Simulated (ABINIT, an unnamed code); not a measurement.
## CaF2 (Fluorite): zone-centre phonons

Wanted: the vibrations of CaF2 (Fluorite) at Γ, by two programs.

Program: ABINIT 10.8.3. Level of theory: DFT LDA, scalar-relativistic, plane waves, PseudoDojo norm-conserving pseudopotentials. Results are calculated unless marked as measured.

The experiments to compare with:

“Microwave characterisation of CaF2 at cryogenic temperatures using a dielectric resonator technique” (2012, arxiv:1209.0110) reports for CaF2, fluorite, by TE011 dielectric resonator (Bridgman-grown crystal machined into a cylinder, 81 K): static dielectric constant (real relative permittivity at 29.25 GHz, 81 K) 6.505 ± 0.026 [Microwave value at 29.25 GHz; uncertainty dominated by sample dimensions].

## (1) Starting point

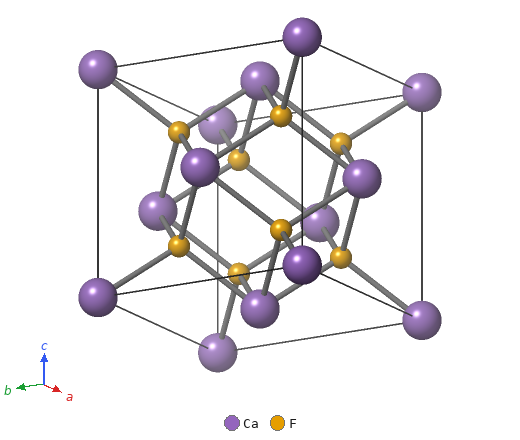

Start, viewed from a free direction; calcium purple, fluorine orange. This picture shows the conventional cell, with its axes. Some periodic images of atoms are drawn too.

## (2) Relaxing the cell and atoms

The harmonic expansion needs vanishing forces, and a free crystal bears no stress, so cell and atoms are brought to rest. Stress is more sensitive to the basis than forces are: the last 3 Ha under the cutoff are smoothed with ecutsm, and the cutoff is raised above that of the later runs.

The starting cell comes from a relaxation made beforehand in the unnamed code (LDA, PseudoDojo NC).

File relax.abi:

```
# relaxation
ionmov 2
optcell 2
dilatmx 1.08
ntime 40
tolmxf 1.0d-05
tolvrs 1.0d-14
prtwf 0
prtden 0
chksymtnons 0

# basis, mesh and filling
ecut 42.0
ecutsm 3.0
ngkpt 8 8 8
nshiftk 1
shiftk 0.0 0.0 0.0
istwfk *1
occopt 1
nband 12
nstep 100
diemac 9.0
prtebands 0
prtgsr 0
useylm 1

# cell and atoms
acell 3*1.0 Angstrom
rprim 
    0.0 2.660600521 2.660600521
    2.660600521 0.0 2.660600521
    2.660600521 2.660600521 0.0
ntypat 2
znucl 20 9
natom 3
typat 1 2 2
xred 
    0.0 0.0 0.0
    0.25 0.25 0.25
    0.75 0.75 0.75
pp_dirpath "./pseudo"
pseudos "Ca.upf, F.upf"
```

The run is started by

```console
> OMP_NUM_THREADS=1 mpirun -n 4 abinit relax.abi > relax.log
```

Numbers of over 12 decimals in the logs are rounded to 6 here.

relax.abo, the main output file:

```text
[banners, grids, parts of the stress and lines that vanish by symmetry left out]
- input  file    -> relax.abi
- output file    -> relax.abo
- root for input  files -> relaxi
[...]
Symmetries : space group Fm -3 m (#225); Bravais cF (face-center cubic)
[...]
mpw =        4184          nfft =      110592          nkpt =          29
[...]
== DATASET  1 ==================================================================
[...]
cutoff_energies: {ecut:  42.0, pawecutdg:  -1.0, }
[...]
ETOT  1  -87.934759606382    -8.793E+01 3.698E-01 2.270E+02
 ETOT  2  -88.076405091867    -1.416E-01 8.783E-04 1.190E+02
 ETOT  3  -88.100370021172    -2.396E-02 5.745E-04 1.859E+01
 ETOT  4  -88.102726183251    -2.356E-03 3.739E-05 1.484E+00
 ETOT  5  -88.102957394150    -2.312E-04 5.344E-06 3.393E-02
[...]
At SCF step   13       vres2   =  1.65E-15 < tolvrs=  1.00E-14 =>converged.
[...]
sigma(1 1)=  1.05981164E-06  sigma(3 2)=  0.00000000E+00
  sigma(2 2)=  1.05981164E-06  sigma(3 1)=  0.00000000E+00
  sigma(3 3)=  1.05981164E-06  sigma(2 1)=  0.00000000E+00
[...]
convergence: {deltae: -5.116E-12, res2:  1.652E-15, residm:  6.115E-18, diffor: null, }
etotal    :  -8.81029622E+01
[...]
ETOT  1  -88.102962026121    -8.810E+01 6.961E-09 1.376E-03
[...]
At SCF step   10       vres2   =  4.25E-16 < tolvrs=  1.00E-14 =>converged.
[...]
sigma(1 1)=  7.30510032E-07  sigma(3 2)=  0.00000000E+00
  sigma(2 2)=  7.30510032E-07  sigma(3 1)=  0.00000000E+00
  sigma(3 3)=  7.30510032E-07  sigma(2 1)=  0.00000000E+00
[...]
convergence: {deltae:  5.400E-13, res2:  4.253E-16, residm:  7.426E-20, diffor: null, }
etotal    :  -8.81029622E+01
[...]
ETOT  1  -88.102961282637    -8.810E+01 4.388E-10 6.766E-03
[...]
ETOT  9  -88.102962239485    -7.816E-13 1.271E-18 5.991E-14
 ETOT 10  -88.102962239483     2.387E-12 3.577E-19 1.810E-15
 At SCF step   10       vres2   =  1.81E-15 < tolvrs=  1.00E-14 =>converged.
[...]
sigma(1 1)= -3.11102892E-10  sigma(3 2)=  0.00000000E+00
  sigma(2 2)= -3.11102890E-10  sigma(3 1)=  0.00000000E+00
  sigma(3 3)= -3.11102892E-10  sigma(2 1)=  0.00000000E+00
[...]
convergence: {deltae:  2.387E-12, res2:  1.810E-15, residm:  3.577E-19, diffor: null, }
etotal    :  -8.81029622E+01
[...]
At Broyd/MD step   3, gradients are converged :
[...]
sigma(1 1)= -3.11102892E-10  sigma(3 2)=  0.00000000E+00
  sigma(2 2)= -3.11102890E-10  sigma(3 1)=  0.00000000E+00
  sigma(3 3)= -3.11102892E-10  sigma(2 1)=  0.00000000E+00
[...]
- sigma(1 1)= -9.15296308E-06  sigma(3 2)=  0.00000000E+00
- sigma(2 2)= -9.15296303E-06  sigma(3 1)=  0.00000000E+00
- sigma(3 3)= -9.15296308E-06  sigma(2 1)=  0.00000000E+00
[...]
fcart      3.4870149799E-32  3.4870149799E-32  3.4870149799E-32
           strten     -3.1110289171E-10 -3.1110288998E-10 -3.1110289171E-10
================================================================================

[key lines of the parts left out:]
pressure_GPa:   9.1530E-06
Total energy (etotal) [Ha]= -8.81029622394828E+01
```

Run time: 45 s. Hardware: 4 MPI ranks of Arm Neoverse V1, shared host; 3 min of CPU time.

Little changed from the start: no atom moved by 0.005 Å and no cell edge by 0.1 %.

Read from the output:

```
volume per atom : 12.55 Å³
pressure        : 9.15e-6 GPa
```

## (3) Ground state

First-order wavefunctions inherit every error of the ground state, hence the very tight tolvrs. The mesh is shifted off Γ, since shifted meshes converge sums over the zone faster.

File gs.abi:

```
# ground state
tolvrs 1.0d-16
prtden 1
prtwf 1

# basis, mesh and filling
ecut 34.0
ngkpt 6 6 6
nshiftk 4
shiftk 
    0.5 0.5 0.5
    0.5 0.0 0.0
    0.0 0.5 0.0
    0.0 0.0 0.5
istwfk *1
occopt 1
nband 12
nstep 100
diemac 9.0
prtebands 0
prtgsr 0
useylm 1

# cell and atoms
acell 3*1.0 Angstrom
rprim 
    0.0 2.660328333 2.660328333
    2.660328333 0.0 2.660328333
    2.660328333 2.660328333 0.0
ntypat 2
znucl 20 9
natom 3
typat 1 2 2
xred 
    0.0 0.0 0.0
    0.25 0.25 0.25
    0.75 0.75 0.75
pp_dirpath "./pseudo"
pseudos "Ca.upf, F.upf"
```

The run is started by

```console
> OMP_NUM_THREADS=1 mpirun -n 4 abinit gs.abi > gs.log
```

gs.abo, the main output file:

```text
[banners, grids, parts of the stress and lines that vanish by symmetry left out]
- input  file    -> gs.abi
- output file    -> gs.abo
- root for input  files -> gsi
[...]
Symmetries : space group Fm -3 m (#225); Bravais cF (face-center cubic)
[...]
mpw =        2425          nfft =       64000          nkpt =          28
[...]
== DATASET  1 ==================================================================
[...]
cutoff_energies: {ecut:  34.0, pawecutdg:  -1.0, }
[...]
ETOT  1  -87.948059758364    -8.795E+01 2.956E-01 1.504E+02
 ETOT  2  -88.062882243545    -1.148E-01 4.409E-04 1.034E+02
 ETOT  3  -88.098368740420    -3.549E-02 8.597E-04 9.133E+00
 ETOT  4  -88.100441132637    -2.072E-03 3.624E-05 4.886E-01
 ETOT  5  -88.100575042245    -1.339E-04 2.797E-06 1.202E-02
[...]
ETOT 13  -88.100577875447    -1.876E-12 1.004E-18 1.212E-16
 ETOT 14  -88.100577875446     2.558E-13 3.537E-20 9.140E-17
 At SCF step   14       vres2   =  9.14E-17 < tolvrs=  1.00E-16 =>converged.
[...]
sigma(1 1)=  1.10839790E-04  sigma(3 2)=  0.00000000E+00
  sigma(2 2)=  1.10839790E-04  sigma(3 1)=  0.00000000E+00
  sigma(3 3)=  1.10839790E-04  sigma(2 1)=  0.00000000E+00
[...]
convergence: {deltae:  2.558E-13, res2:  9.140E-17, residm:  3.537E-20, diffor: null, }
etotal    :  -8.81005779E+01
[...]
sigma(1 1)=  1.10839790E-04  sigma(3 2)=  0.00000000E+00
  sigma(2 2)=  1.10839790E-04  sigma(3 1)=  0.00000000E+00
  sigma(3 3)=  1.10839790E-04  sigma(2 1)=  0.00000000E+00
[...]
- sigma(1 1)=  3.26101922E+00  sigma(3 2)=  0.00000000E+00
- sigma(2 2)=  3.26101922E+00  sigma(3 1)=  0.00000000E+00
- sigma(3 3)=  3.26101922E+00  sigma(2 1)=  0.00000000E+00
[...]
fcart      4.3587687212E-32 -4.3587687212E-32 -4.3587687212E-32
           strten      1.1083979024E-04  1.1083979024E-04  1.1083979024E-04
================================================================================

[key lines of the parts left out:]
pressure_GPa:  -3.2610E+00
```

It took 13 s on 4 MPI ranks; 50 s of CPU time.

Read from the output:

```
pressure : -3.261 GPa
```

The cell stands at -3.3 GPa: the relaxation ran with a smoothed and higher cutoff and on another k mesh. A stress of this size shows a cutoff too low for these files.

## (4) The gap at rest

Empty bands on the ground state's density check that the gap assumed so far is there in this cell.

File gap.abi:

```
# empty bands on the ground state's density
iscf -2
getden_filepath "gso_DEN"
tolwfr 1.0d-12
nbdbuf 2
prtwf 0

# basis, mesh and filling
ecut 34.0
ngkpt 8 8 8
nshiftk 1
shiftk 0.0 0.0 0.0
istwfk *1
occopt 1
nband 16
nstep 100
diemac 9.0
prtebands 0
prtgsr 0
useylm 1

# cell and atoms
acell 3*1.0 Angstrom
rprim 
    0.0 2.660328333 2.660328333
    2.660328333 0.0 2.660328333
    2.660328333 2.660328333 0.0
ntypat 2
znucl 20 9
natom 3
typat 1 2 2
xred 
    0.0 0.0 0.0
    0.25 0.25 0.25
    0.75 0.75 0.75
pp_dirpath "./pseudo"
pseudos "Ca.upf, F.upf"
```

The run is started by

```console
> OMP_NUM_THREADS=1 mpirun -n 4 abinit gap.abi > gap.log
```

gap.abo, the main output file:

```text
[banners, grids, parts of the stress and lines that vanish by symmetry left out]
- input  file    -> gap.abi
- output file    -> gap.abo
- root for input  files -> gapi
[...]
Symmetries : space group Fm -3 m (#225); Bravais cF (face-center cubic)
[...]
mpw =        2450          nfft =       64000          nkpt =          29
[...]
== DATASET  1 ==================================================================
[...]
cutoff_energies: {ecut:  34.0, pawecutdg:  -1.0, }
[...]
-outvars: echo values of variables after computation
            acell      1.8897261259E+00  1.8897261259E+00  1.8897261259E+00 Bohr
================================================================================
```

Wall time 15 s (4 MPI ranks).

This step gave:

```yaml
gap_on_the_k_mesh: 7.428 eV
```

In this cell the gap on the mesh is 7.4 eV, indirect (smallest direct 7.7 eV), so fixed occupations hold.

## (5) Linear response at Γ

The derivative of the wavefunctions by k comes first, since the response to a field is built on it; then the field and the displacements that symmetry doesn't supply are solved at q = 0.

It reads the wavefunctions written in step 3.

File dfpt_gamma.abi:

```
ndtset 2

# common to the responses
getwfk_filepath "gso_WFK"
kptopt 2
nqpt 1
qpt 0.0 0.0 0.0
asr 0
chneut 0

# d/dk
rfelfd1 2
rfdir1 1 1 1
iscf1 -3
tolwfr1 1.0d-20

# displacements, field
rfphon2 1
rfatpol2 1 3
rfdir2 1 1 1
rfelfd2 3
getddk2 1
tolvrs2 1.0d-10
prtwf2 0

# basis, mesh and filling
ecut 34.0
ngkpt 6 6 6
nshiftk 4
shiftk 
    0.5 0.5 0.5
    0.5 0.0 0.0
    0.0 0.5 0.0
    0.0 0.0 0.5
istwfk *1
occopt 1
nband 12
nstep 100
diemac 9.0
prtebands 0
prtgsr 0
useylm 1

# cell and atoms
acell 3*1.0 Angstrom
rprim 
    0.0 2.660328333 2.660328333
    2.660328333 0.0 2.660328333
    2.660328333 2.660328333 0.0
ntypat 2
znucl 20 9
natom 3
typat 1 2 2
xred 
    0.0 0.0 0.0
    0.25 0.25 0.25
    0.75 0.75 0.75
pp_dirpath "./pseudo"
pseudos "Ca.upf, F.upf"
```

The run is started by

```console
> OMP_NUM_THREADS=1 mpirun -n 4 abinit dfpt_gamma.abi > dfpt_gamma.log
```

dfpt_gamma.abo, the main output file:

```text
[banners, grids, parts of the stress and lines that vanish by symmetry left out]
- input  file    -> dfpt_gamma.abi
- output file    -> dfpt_gamma.abo
- root for input  files -> dfpt_gammai
[...]
DATASET    1 : space group Fm -3 m (#225); Bravais cF (face-center cubic)
[...]
nfft =       64000          nkpt =         432
[...]
DATASET    2 : space group Fm -3 m (#225); Bravais cF (face-center cubic)
[...]
nfft =       64000          nkpt =         432
[...]
== DATASET  1 ==================================================================
[...]
cutoff_energies: {ecut:  34.0, pawecutdg:  -1.0, }
[...]
-  9.00000   7.00000  201202                  znucl, zion, pspdat
[...]
Perturbation : derivative vs k along direction   1
[...]
-ETOT  1  -27.425833990440     -2.743E+01 2.730E-01 0.000E+00
 ETOT  2  -27.558540528834     -1.327E-01 2.092E-03 0.000E+00
 ETOT  3  -27.560272358807     -1.732E-03 4.892E-05 0.000E+00
 ETOT  4  -27.560302973681     -3.061E-05 1.114E-06 0.000E+00
 ETOT  5  -27.560303614331     -6.406E-07 4.107E-08 0.000E+00
[...]
At SCF step   14   max residual=  9.99E-21 < tolwfr=  1.00E-20 =>converged.
[...]
Perturbation : derivative vs k along direction   2
[...]
-ETOT  1  -27.425833990030     -2.743E+01 2.730E-01 0.000E+00
[...]
At SCF step   14   max residual=  9.99E-21 < tolwfr=  1.00E-20 =>converged.
[...]
Perturbation : derivative vs k along direction   3
[...]
-ETOT  1  -27.425833989620     -2.743E+01 2.730E-01 0.000E+00
[...]
At SCF step   14   max residual=  9.99E-21 < tolwfr=  1.00E-20 =>converged.
[...]
1        1       0.6615554715   -0.0000000000
     1        2       0.3307777357   -0.0000000000
     1        3       0.3307777357   -0.0000000000
     2        1       0.3307777357   -0.0000000000
     2        2       0.6615554715   -0.0000000000
     2        3       0.3307777357   -0.0000000000
     3        1       0.3307777357   -0.0000000000
     3        2       0.3307777357   -0.0000000000
     3        3       0.6615554715   -0.0000000000
[...]
== DATASET  2 ==================================================================
[...]
cutoff_energies: {ecut:  34.0, pawecutdg:  -1.0, }
[...]
Perturbation : displacement of atom   1   along direction   1
[...]
-ETOT  1   5.873786     -2.228E+03 9.666E+00 2.429E+02
[...]
At SCF step   11       vres2   =  4.67E-12 < tolvrs=  1.00E-10 =>converged.
[...]
Perturbation : displacement of atom   2   along direction   1
[...]
-ETOT  1   6.538890     -4.913E+03 4.028E+00 2.418E+03
[...]
At SCF step   13       vres2   =  1.70E-11 < tolvrs=  1.00E-10 =>converged.
[...]
Perturbation : homogeneous electric field along direction   1
[...]
-ETOT  1  -30.208226566511     -3.021E+01 4.336E-01 5.049E+03
[...]
ETOT 11  -32.328435178597     -7.532E-13 2.595E-14 3.360E-09
 ETOT 12  -32.328435178599     -1.307E-12 3.957E-15 3.346E-12
 At SCF step   12       vres2   =  3.35E-12 < tolvrs=  1.00E-10 =>converged.
[...]
Dielectric tensor, in cartesian coordinates,
[...]
1    5   1    5         2.3646128124        -0.0000000000
   1    5   2    5        -0.0000000000        -0.0000000000
   1    5   3    5        -0.0000000000        -0.0000000000
   2    5   1    5        -0.0000000000        -0.0000000000
   2    5   2    5         2.3646128124        -0.0000000000
   2    5   3    5        -0.0000000000        -0.0000000000
   3    5   1    5        -0.0000000000        -0.0000000000
   3    5   2    5        -0.0000000000        -0.0000000000
   3    5   3    5         2.3646128124        -0.0000000000
  Effective charges, in cartesian coordinates,
[...]
1    1   1    5         2.3819026222         0.0000000000
   2    1   1    5        -0.0000000000         0.0000000000
   3    1   1    5         0.0000000000         0.0000000000
   1    2   1    5        -1.1898111029         0.0000000000
   2    2   1    5        -0.0000000000         0.0000000000
[...]
Effective charges, in cartesian coordinates,
[...]
2    5   1    3         0.0000000000         0.0000000000
   3    5   1    3        -0.0000000000         0.0000000000
   1    5   2    3         0.0000000000         0.0000000000
   2    5   2    3        -1.1898111064         0.0000000000
   3    5   2    3         0.0000000000         0.0000000000
   1    5   3    3        -0.0000000000         0.0000000000
   2    5   3    3         0.0000000000         0.0000000000
   3    5   3    3        -1.1898111064         0.0000000000
  Phonon wavevector (reduced coordinates) :  0.00000  0.00000  0.00000
 Phonon energies in Hartree :
[...]
Phonon frequencies in cm-1    :
-  3.026447E+00  3.026447E+00  3.026447E+00  2.787205E+02  2.787205E+02
-  2.787205E+02  3.420038E+02  3.420038E+02  3.420038E+02
  Phonon at Gamma, with non-analyticity in the
[...]
Phonon energies in Hartree :
[...]
Phonon frequencies in cm-1    :
-  3.026447E+00  3.026447E+00  3.029243E+00  2.787205E+02  2.787205E+02
-  3.420038E+02  3.420038E+02  3.420038E+02  4.881292E+02
  Phonon at Gamma, with non-analyticity in the
[...]
Phonon energies in Hartree :
[...]
Phonon frequencies in cm-1    :
-  3.026447E+00  3.026447E+00  3.029243E+00  2.787205E+02  2.787205E+02
-  3.420038E+02  3.420038E+02  3.420038E+02  4.881292E+02
  Phonon at Gamma, with non-analyticity in the
[...]
Phonon energies in Hartree :
[...]
Phonon frequencies in cm-1    :
-  3.026447E+00  3.026447E+00  3.029243E+00  2.787205E+02  2.787205E+02
-  3.420038E+02  3.420038E+02  3.420038E+02  4.881292E+02
[...]
fcart2     0.0000000000E+00  0.0000000000E+00  0.0000000000E+00
           strten2     0.0000000000E+00  0.0000000000E+00  0.0000000000E+00
================================================================================
```

Run time: 12 min. Hardware: 4 MPI ranks; 47 min of CPU time.

Numbers from this step:

```yaml
miss_of_the_charge_sum_rule: 0.002280 e
largest_acoustic_frequency_at_the_zone_centre_before_the_sum_rule: 3.03 cm⁻¹
highest_optical_zone_centre_mode_no_lo_to_term: 342 cm⁻¹
lowest_optical_zone_centre_mode: 278.7 cm⁻¹
mean_high_frequency_dielectric_constant: 2.365
largest_born_charge_in_size_third_of_the_trace: 2.382 e
```

Born charge (rows field, columns displacement), before the sum rule (e), principal values of the symmetric part by kind of site:

| atom | atoms with these values | low | middle | high | mean |
| --- | --- | --- | --- | --- | --- |
| Ca1 | 1 | 2.38 | 2.38 | 2.38 | 2.38 |
| F2 | 2 | -1.19 | -1.19 | -1.19 | -1.19 |

In full for Ca1:

```
2.38 0.00 0.00
0.00 2.38 0.00
0.00 0.00 2.38
```

High-frequency dielectric tensor:

```
2.36 0.00 0.00
0.00 2.36 0.00
0.00 0.00 2.36
```

The acoustic modes at Γ come out as far as 3.0 cm⁻¹ from zero, where they should vanish, a small numerical error; the Born charges miss their sum rule by 0.0023 e, which is good.

(Part 1 of 2 ends here.)

[Host names and launcher messages were left out of these logs when they were recorded.]

[Logs are printed without paths, hosts, clocks, repeated set-up lines and the standing remarks that a program may print on its own settings, such as how far it seeks lower states.]

[Hosts, paths, dates, database ids (printed as entryN), source tags and the programs' standing remarks are cut or masked in the printed files.]
